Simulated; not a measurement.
# TiO₂ seen along its three axes

TiO₂ (space group Pnma, No. 62), a = 9.389 Å, b = 2.945 Å and c = 4.899 Å. This is the relaxed structure, by PBEsol.

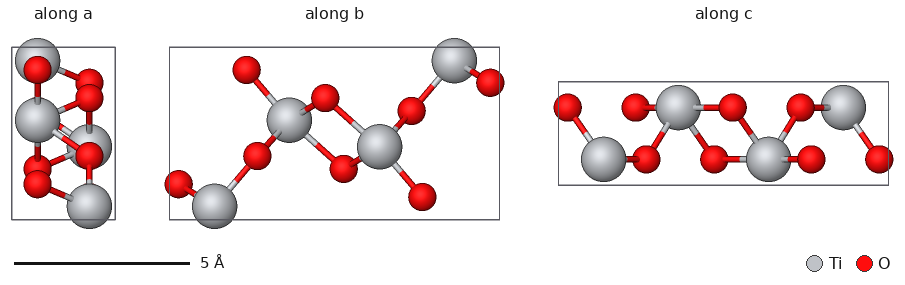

All three outlines are rectangles: b and c (2.95 by 4.90 Å) down a, a and c (9.39 by 4.90 Å) down b and a and b (9.39 by 2.95 Å) down c.

This is not the usual form of TiO₂, which has the space group P4₂/mnm.

Run time: 3.5 min on 4 threads of Arm Neoverse V2, shared host (cell relaxation, PBEsol, TiO2, 12 atoms, k-mesh 4×8×6, cutoff 600 eV).
